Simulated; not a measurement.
Si$_{4}$C$_{4}$N: geometry relaxation (part 1 of 3)

The run: geometry relaxation of Si$_{4}$C$_{4}$N (slab, 9 atoms in the cell). Method and program: DFT PBE, scalar-relativistic, plane waves, PAW, PAW set soft_1, spin-polarised.

The structure derives from an entry of the Crystallography Open Database. The input holds or restrains some coordinates. Forces given for the steps count only the free coordinates. Figures and captions count atoms from 1; the log counts them from 0 in places.

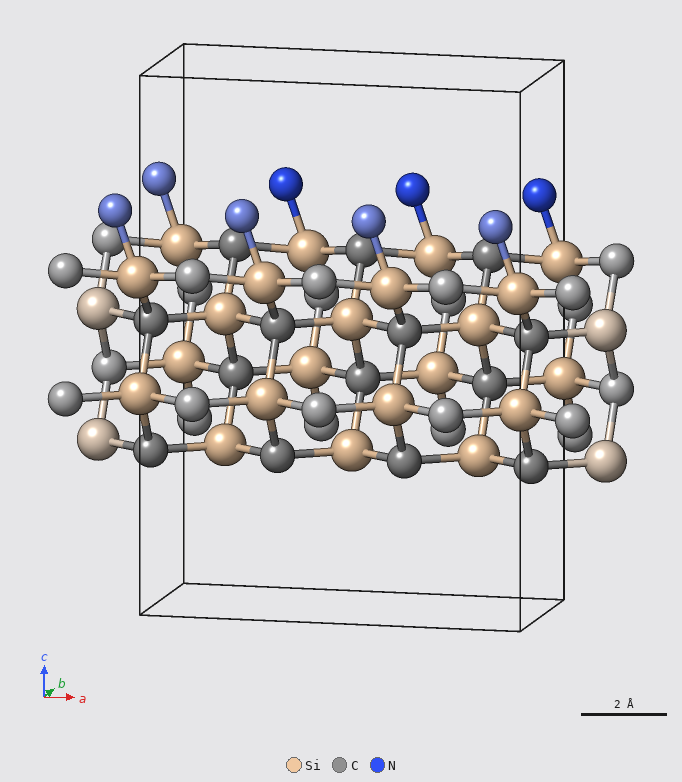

**Figure 1.** The starting structure (ball-and-stick view of the 3 × 1 repeat of the cell, with the vacuum cut short, seen slightly off an axis; neighbours outside the cell are drawn fainter). An atom can appear more than once, as a periodic image.

## Key numbers

```json
{"quantity": "outcome", "value": "converged under the restraints of the input"}
{"quantity": "electrons treated", "value": "37"}
{"quantity": "free energy", "value": "−3924.0221 eV"}
{"quantity": "work function, top face", "value": "7.49 eV"}
{"quantity": "work function, bottom face", "value": "4.92 eV"}
{"quantity": "Fermi energy", "value": "−0.905 eV"}
{"quantity": "gap on the k-point mesh", "value": "0.31 eV"}
{"quantity": "net moment of the cell", "value": "1.00 μB"}
{"quantity": "integrated absolute moment", "value": "1.06 μB"}
{"quantity": "final volume", "value": "273.05 Å³"}
{"quantity": "work function (upper face)", "value": "7.49 eV"}
{"quantity": "largest force (length of the vector) at the end, held atoms and coordinates included", "value": "3.333 eV/Å"}
{"quantity": "hardware", "value": "2 threads of AMD EPYC (Zen 5), 32 GiB of memory available, shared host"}
{"quantity": "wall time", "value": "29 s (CPU time 58 s)"}
{"quantity": "peak memory", "value": "0.75 GiB"}
```

## Remarks

Warnings of the run: the exchange-correlation potential is rough where the density is thin.

## Input file
```yaml
crystal:
  lattice:
    - [3.0967389835, 0.0, 0.0]
    - [0.0, 4.3794502696, 0.0]
    - [0.0, 0.0, 20.1332068409]
  atoms:
    - { symbol: Si, position: [0.5, 0.5, 0.1986767449] }
    - { symbol: C, position: [0.0, 0.25, 0.1986767449] }
    - { symbol: Si, position: [0.0, 0.0, 0.2755829975] }
    - { symbol: C, position: [0.5, 0.75, 0.2755829975] }
    - { symbol: Si, position: [0.5, 0.4971399929, 0.3554907356] }
    - { symbol: C, position: [0.0, 0.2559423736, 0.3541649052] }
    - { symbol: Si, position: [0.0, 0.9498903522, 0.4168952508] }
    - { symbol: C, position: [0.5, 0.7547379257, 0.4288043583] }
    - { symbol: "N", position: [0.8333333333, 0.9214045924, 0.4967411774], spin: 3.0 }
basis:
  ecutwfc: 420
kpoints:
  mp_grid: { grid: [9, 6, 1] }
hamiltonian:
  xc: pbe
  pseudopotentials: { kind: paw, paw: { folder: soft_1 } }
scf:
  occupations: { method: gaussian, width: 0.05 }
output:
  forces: true
  eigenvalues: true
  populations: true
  write_density: true
  write_potential: true
  elf: true
  volumetric_format: npy
magnetization:
  spin_polarized: true
relax:
  adjacent_minimum: "off"
  f_tol: 0.025
  max_steps: 16
  constraints: [{ sites: [0, 1, 2, 3, 4, 5, 6, 7] }, { sites: [8], fix: xy }]
efield:
  axis: 3
  dipole_correction: true
  ramp_width: 0.04
```

Launched with:
```bash
dft run input.yaml --threads 2 --pin off --max-ram 6144MiB --backend cpu --events-out ev --progress --plain --runs-dir out
```

## Log
```
Engine: dft, x86_64-unknown-linux-gnu
Pseudopotentials: kind: paw
Pseudopotential: Si, paw, valence charge 4, recommended cutoff 420 eV (normal), [file]
Pseudopotential: C, paw, valence charge 4, recommended cutoff 420 eV (normal), [file]
Pseudopotential: N, paw, valence charge 5, recommended cutoff 420 eV (normal), [file]
Functional definition: PBE
  parameter kappa = 0.804
  parameter beta = 0.06672455060314922
  exchange = pbe_x(kappa = kappa, mu = beta*pi^2/3)
  correlation = pbe_c(beta = beta)
Crystal: 9 atoms, lattice volume = 273.047 Å³
Basis set: ecut = 420 eV, 5299 PW (Γ), exchange–correlation on 48×60×270 points (8 copies of the dense FFT grid, shifted against one another)
Bands: 29, of which v1, the nominal top of the filled ones, is band 19 counted from 1 (18 counted from 0)
Symmetry: 1 space group operations
k-points: 28 of 54 (time reversal used)
Non-local potential: Si, projectors of the file, l = 0: 2, l = 1: 2, l = 2: 1
Non-local potential: C, projectors of the file, l = 0: 2, l = 1: 2, l = 2: 1
Non-local potential: N, projectors of the file, l = 0: 2, l = 1: 2, l = 2: 1
PAW form: soft (Blöchl's): semilocal exchange-correlation on the pseudo side does not see the compensation charge
PAW one-centre angular grid: Si, 110 points (default); XC on 64 Gauss nodes
PAW one-centre angular grid: C, 110 points (default); XC on 64 Gauss nodes
PAW one-centre angular grid: N, 110 points (default); XC on 64 Gauss nodes
Initial density: superposition of atomic densities (neutral atoms: chi_scale 0, normalization atom)
Starting moments: Σ|m| = 3 μB on 1 of 9 sites
Initial wavefunctions: pseudopotential atomic-orbital guess
Functional: x = pbe(κ = 0.804, μ = 0.2195149727645171), c = pbe(β = 0.06672455060314922)
SCF iter   1: F=—  HF=-3930.519721 eV  |F-HF|=—  |Δ(HF+E_count)|=         —  Δρ=5.34e-2 (↑4.80e-2 ↓5.34e-2)  dr2=2.78e1  dr2_m=1.76e0  M=1.000 μB ∫|m|=1.527 μB  β_m=0.30  ethr=3.10e-3  p=0.000 e·Å  D=3.72e-7 V/Å  ΔV_dip=-0.00 eV  dr2_dipole=2.60e-1  V_vac-E_F(+/−)=8.17/8.17 eV  ⟨swp⟩=10.3  Hψ=12193  notcnv=0  defer=40
efield: sawtooth ramp at fractional position 0.8277 (placed from the atoms, in the widest stretch of the axis that holds none; the zero of the levels goes with the place), width 0.0400; the density the first Hamiltonian is built on has a dipole p = 0.000 e·Å; the dipole correction subtracts the counter field D = 3.72e-7 V/Å, which shifts the + side's vacuum level by -0.00 eV against the − side's; the planar-averaged density in the ramp window peaks in size at 2.7e-7 e/Å³
preconditioner: auto → Resta (q_TF=auto, 1.955 Å⁻¹)  ε∞=2.3  [insulator: Δε(μ)=0.743 eV  Ē_g=12.013 eV  σ=0.050 eV  W_gap=1.00  n_scr=30 (ndim 8)  ℏωp=13.7 eV  f_vac=0.542  D(μ)=0.00/eV (n_scr^D=0)  ε∞_Penn≈2.3  vacuum switching on, ρ_ref=1.0e-2 e/Å³]
spin=Collinear: Resta preconditioning applied to the charge; magnetization (m = ρ↑ − ρ↓) channel mixes plain (no charge-response kernel on spin).
SCF iter   2: F=—  HF=-3924.509064 eV  |F-HF|=—  |Δ(HF+E_count)|=    6.01e0  Δρ=3.11e-2 (↑2.50e-2 ↓3.11e-2)  dr2=4.93e0  dr2_m=9.94e-1  M=1.000 μB ∫|m|=1.436 μB  β_m=0.30  ethr=3.10e-3  p=-0.132 e·Å  D=-8.75e-2 V/Å  ΔV_dip=1.76 eV  dr2_dipole=3.50e-2  V_vac-E_F(+/−)=7.85/6.09 eV  ⟨swp⟩=4.6  Hψ=4542  notcnv=0  defer=301  κ⁻¹=1.0e0(r=1)
SCF iter   3: F=—  HF=-3923.685225 eV  |F-HF|=—  |Δ(HF+E_count)|=   8.24e-1  Δρ=1.76e-2 (↑1.76e-2 ↓1.75e-2)  dr2=8.43e-1  dr2_m=5.63e-1  M=1.012 μB ∫|m|=1.393 μB  β_m=0.30  ethr=3.10e-3  p=-0.213 e·Å  D=-1.41e-1 V/Å  ΔV_dip=2.85 eV  dr2_dipole=1.23e-1  V_vac-E_F(+/−)=7.84/4.99 eV  ⟨swp⟩=4.0  Hψ=3109  notcnv=0  defer=301  κ⁻¹=4.0e-2(r=2)
SCF iter   4: F=—  HF=-3923.801843 eV  |F-HF|=—  |Δ(HF+E_count)|=   1.17e-1  Δρ=1.53e-2 (↑1.24e-2 ↓1.53e-2)  dr2=4.55e-1  dr2_m=3.68e-1  M=1.000 μB ∫|m|=1.273 μB  β_m=0.30  ethr=2.28e-3  p=-0.138 e·Å  D=-9.12e-2 V/Å  ΔV_dip=1.84 eV  dr2_dipole=7.03e-2  V_vac-E_F(+/−)=7.11/5.28 eV  ⟨swp⟩=3.2  Hψ=2354  notcnv=0  defer=284  κ⁻¹=2.1e-2(r=3)
SCF iter   5: F=—  HF=-3923.865031 eV  |F-HF|=—  |Δ(HF+E_count)|=   6.32e-2  Δρ=9.85e-3 (↑9.85e-3 ↓9.77e-3)  dr2=1.22e-1  dr2_m=2.16e-1  M=1.000 μB ∫|m|=1.230 μB  β_m=0.30  ethr=1.23e-3  p=-0.155 e·Å  D=-1.02e-1 V/Å  ΔV_dip=2.06 eV  dr2_dipole=1.77e-2  V_vac-E_F(+/−)=7.24/5.18 eV  ⟨swp⟩=2.5  Hψ=2266  notcnv=0  defer=287  κ⁻¹=4.7e-3(r=4)
SCF iter   6: F=—  HF=-3923.917979 eV  |F-HF|=—  |Δ(HF+E_count)|=   5.29e-2  Δρ=7.44e-3 (↑7.43e-3 ↓7.44e-3)  dr2=2.78e-2  dr2_m=1.30e-1  M=1.000 μB ∫|m|=1.194 μB  β_m=0.30  ethr=3.31e-4  p=-0.171 e·Å  D=-1.14e-1 V/Å  ΔV_dip=2.29 eV  dr2_dipole=4.09e-3  V_vac-E_F(+/−)=7.30/5.01 eV  ⟨swp⟩=3.0  Hψ=2539  notcnv=0  defer=294  κ⁻¹=1.1e-3(r=5)
SCF iter   7: F=—  HF=-3923.956597 eV  |F-HF|=—  |Δ(HF+E_count)|=   3.86e-2  Δρ=5.81e-3 (↑5.81e-3 ↓5.37e-3)  dr2=2.98e-3  dr2_m=7.76e-2  M=1.000 μB ∫|m|=1.166 μB  β_m=1.20  ethr=7.53e-5  p=-0.183 e·Å  D=-1.21e-1 V/Å  ΔV_dip=2.45 eV  dr2_dipole=7.94e-5  V_vac-E_F(+/−)=7.40/4.95 eV  ⟨swp⟩=2.9  Hψ=2718  notcnv=0  defer=294
Mixer restart at iter 7: flushing history
spin-set hold released at iteration 7 (site moments contracting): the magnetisation degrees of freedom join the quasi-Newton model from the next iteration; the mixer history was flushed
SCF iter   8: F=—  HF=-3924.005923 eV  |F-HF|=—  |Δ(HF+E_count)|=   4.93e-2  Δρ=1.18e-3 (↑1.11e-3 ↓1.18e-3)  dr2=4.74e-3  dr2_m=2.56e-3  M=1.000 μB ∫|m|=1.095 μB  β_m=1.20  ethr=8.06e-6  p=-0.186 e·Å  D=-1.23e-1 V/Å  ΔV_dip=2.48 eV  dr2_dipole=8.21e-4  V_vac-E_F(+/−)=7.42/4.94 eV  ⟨swp⟩=3.0  Hψ=3955  notcnv=0  defer=294  κ⁻¹=1.0e0(r=1)
density mixer auto → broyden: gapped, with many states about μ (density of states about μ 0.73 of a free-electron gas's, 30 screened modes)
SCF iter   9: F=—  HF=-3924.012796 eV  |F-HF|=—  |Δ(HF+E_count)|=   6.87e-3  Δρ=7.71e-4 (↑7.71e-4 ↓3.90e-4)  dr2=2.53e-3  dr2_m=3.04e-4  M=1.000 μB ∫|m|=1.072 μB  β_m=1.20  ethr=8.06e-6  p=-0.193 e·Å  D=-1.28e-1 V/Å  ΔV_dip=2.57 eV  dr2_dipole=4.78e-4  V_vac-E_F(+/−)=7.50/4.93 eV  ⟨swp⟩=2.1  Hψ=2787  notcnv=0  defer=290  κ⁻¹=1.7e-1(r=2)
SCF iter  10: F=—  HF=-3924.015622 eV  |F-HF|=—  |Δ(HF+E_count)|=   2.83e-3  Δρ=4.15e-4 (↑4.15e-4 ↓3.56e-4)  dr2=8.40e-4  dr2_m=9.16e-5  M=1.000 μB ∫|m|=1.066 μB  β_m=1.20  ethr=6.83e-6  p=-0.190 e·Å  D=-1.26e-1 V/Å  ΔV_dip=2.53 eV  dr2_dipole=8.77e-5  V_vac-E_F(+/−)=7.46/4.93 eV  ⟨swp⟩=2.2  Hψ=2109  notcnv=0  defer=282  κ⁻¹=1.1e-2(r=3)
SCF iter  11: F=—  HF=-3924.019395 eV  |F-HF|=—  |Δ(HF+E_count)|=   3.77e-3  Δρ=2.03e-4 (↑1.94e-4 ↓2.03e-4)  dr2=2.50e-4  dr2_m=2.57e-6  M=1.000 μB ∫|m|=1.060 μB  β_m=1.20  ethr=2.27e-6  p=-0.192 e·Å  D=-1.27e-1 V/Å  ΔV_dip=2.56 eV  dr2_dipole=1.34e-6  V_vac-E_F(+/−)=7.48/4.93 eV  ⟨swp⟩=2.0  Hψ=2461  notcnv=0  defer=282  κ⁻¹=2.2e-3(r=4)
SCF iter  12: F=—  HF=-3924.021567 eV  |F-HF|=—  |Δ(HF+E_count)|=   2.17e-3  Δρ=6.54e-5 (↑5.77e-5 ↓6.54e-5)  dr2=2.34e-5  dr2_m=2.47e-6  M=1.000 μB ∫|m|=1.058 μB  β_m=1.20  ethr=6.75e-7  p=-0.192 e·Å  D=-1.28e-1 V/Å  ΔV_dip=2.57 eV  dr2_dipole=4.69e-8  V_vac-E_F(+/−)=7.49/4.92 eV  ⟨swp⟩=2.8  Hψ=2749  notcnv=0  defer=282  κ⁻¹=4.2e-4(r=5)
SCF iter  13: F=—  HF=-3924.021745 eV  |F-HF|=—  |Δ(HF+E_count)|=   1.78e-4  Δρ=2.92e-5 (↑2.60e-5 ↓2.92e-5)  dr2=5.77e-6  dr2_m=9.01e-8  M=1.000 μB ∫|m|=1.059 μB  β_m=1.20  ethr=4.22e-8  p=-0.193 e·Å  D=-1.28e-1 V/Å  ΔV_dip=2.57 eV  dr2_dipole=1.70e-7  V_vac-E_F(+/−)=7.49/4.92 eV  ⟨swp⟩=28.7  Hψ=21690  notcnv=0  κ⁻¹=4.0e-5(r=6)
SCF iter  14: F=-3924.021755 eV  HF=-3924.021754 eV  |F-HF|=7.12e-7  |Δ(HF+E_count)|=   9.22e-6  Δρ=1.43e-5 (↑1.43e-5 ↓1.19e-5)  dr2=9.99e-7  dr2_m=6.67e-8  M=1.000 μB ∫|m|=1.059 μB  ethr=1.56e-8  p=-0.193 e·Å  D=-1.28e-1 V/Å  ΔV_dip=2.57 eV  dr2_dipole=2.52e-8  V_vac-E_F(+/−)=7.49/4.92 eV  ⟨swp⟩=13.4  Hψ=14149  notcnv=0
SCF 1 converged in 14 iterations: F = -3924.021755 eV  dr2 = 9.99e-7
  greatest PAW one-centre occupation: 0.852 electrons in one spin orbital (limit 2), on the N atom at site 8 (counted from 0), in its partial waves of l = 0
relax step   1: F+E_penalty+E_count = -3924.02175485 eV  Δ(F+E_penalty+E_count) = +0.000e0 eV  max|allowed force component| = 1.224e-1 eV/Å  Δτ_max = 0.0000 Å  (14 SCF iters, dr2 threshold 1.56e-5 eV, accepted)
Initial density: handed on by an earlier stage of this run
Starting moments: Σ|m| = 3 μB on 1 of 9 sites; this step starts from the density that it was given
Initial wavefunctions: those handed on with the density
iter 1 solved again at ethr=3.45e-7 eV; its pass at ethr=3.10e-3 eV (dr2=1.28e-4 eV) is discarded
SCF iter   1: F=—  HF=-3924.021919 eV  |F-HF|=—  |Δ(HF+E_count)|=         —  Δρ=1.78e-4 (↑1.30e-4 ↓1.78e-4)  dr2=1.25e-4  dr2_m=3.08e-5  M=1.000 μB ∫|m|=1.059 μB  β_m=1.20  ethr=3.45e-7  p=-0.193 e·Å  D=-1.28e-1 V/Å  ΔV_dip=2.57 eV  dr2_dipole=1.31e-5  V_vac-E_F(+/−)=7.49/4.92 eV  ⟨swp⟩=1.1  Hψ=4623  notcnv=0
efield: sawtooth ramp at fractional position 0.8277 (handed on by an earlier solve), width 0.0400; the density the first Hamiltonian is built on has a dipole p = -0.193 e·Å; the dipole correction subtracts the counter field D = -1.28e-1 V/Å, which shifts the + side's vacuum level by +2.57 eV against the − side's; the planar-averaged density in the ramp window peaks in size at 5.0e-7 e/Å³
preconditioner: auto → Resta (q_TF=auto, 1.955 Å⁻¹)  ε∞=2.6  [insulator: Δε(μ)=0.314 eV  Ē_g=10.871 eV  σ=0.050 eV  W_gap=1.00  n_scr=30 (ndim 8)  ℏωp=13.7 eV  f_vac=0.556  D(μ)=0.00/eV (n_scr^D=0)  ε∞_Penn≈2.6  vacuum switching on, ρ_ref=8.6e-3 e/Å³]
spin=Collinear: Resta preconditioning applied to the charge; magnetization (m = ρ↑ − ρ↓) channel mixes plain (no charge-response kernel on spin).
SCF iter   2: F=—  HF=-3924.021942 eV  |F-HF|=—  |Δ(HF+E_count)|=   2.30e-5  Δρ=6.75e-5 (↑6.75e-5 ↓6.58e-5)  dr2=4.10e-5  dr2_m=6.53e-7  M=1.000 μB ∫|m|=1.059 μB  β_m=1.20  ethr=3.39e-7  p=-0.193 e·Å  D=-1.28e-1 V/Å  ΔV_dip=2.58 eV  dr2_dipole=1.42e-5  V_vac-E_F(+/−)=7.50/4.92 eV  ⟨swp⟩=2.1  Hψ=2261  notcnv=0  κ⁻¹=1.0e0(r=1)
density mixer auto → broyden: gapped, with many states about μ (density of states about μ 0.74 of a free-electron gas's, 30 screened modes)
SCF iter   3: F=—  HF=-3924.021939 eV  |F-HF|=—  |Δ(HF+E_count)|=   2.51e-6  Δρ=4.96e-5 (↑4.80e-5 ↓4.96e-5)  dr2=7.52e-6  dr2_m=7.33e-8  M=1.000 μB ∫|m|=1.059 μB  β_m=1.20  ethr=1.11e-7  p=-0.193 e·Å  D=-1.28e-1 V/Å  ΔV_dip=2.57 eV  dr2_dipole=9.73e-8  V_vac-E_F(+/−)=7.49/4.92 eV  ⟨swp⟩=1.8  Hψ=1555  notcnv=0  κ⁻¹=3.2e-2(r=2)
SCF iter   4: F=—  HF=-3924.021939 eV  |F-HF|=—  |Δ(HF+E_count)|=   1.98e-7  Δρ=3.14e-5 (↑3.10e-5 ↓3.14e-5)  dr2=2.85e-6  dr2_m=5.93e-9  M=1.000 μB ∫|m|=1.059 μB  β_m=1.20  ethr=2.03e-8  p=-0.193 e·Å  D=-1.28e-1 V/Å  ΔV_dip=2.57 eV  dr2_dipole=4.10e-8  V_vac-E_F(+/−)=7.49/4.92 eV  ⟨swp⟩=1.9  Hψ=1708  notcnv=0  κ⁻¹=3.4e-3(r=3)
SCF iter   5: F=-3924.021940 eV  HF=-3924.021940 eV  |F-HF|=7.40e-8  |Δ(HF+E_count)|=   6.60e-7  Δρ=6.28e-6 (↑5.82e-6 ↓6.28e-6)  dr2=1.54e-7  dr2_m=7.47e-9  M=1.000 μB ∫|m|=1.059 μB  ethr=2.53e-9  p=-0.193 e·Å  D=-1.28e-1 V/Å  ΔV_dip=2.57 eV  dr2_dipole=1.04e-10  V_vac-E_F(+/−)=7.49/4.92 eV  ⟨swp⟩=14.7  Hψ=15016  notcnv=0
SCF 2 converged in 5 iterations: F = -3924.021940 eV  dr2 = 1.54e-7
relax step   2: F+E_penalty+E_count = -3924.02194019 eV  Δ(F+E_penalty+E_count) = -1.853e-4 eV  max|allowed force component| = 7.853e-2 eV/Å  Δτ_max = 0.0018 Å  (5 SCF iters, dr2 threshold 9.36e-7 eV, accepted)
```
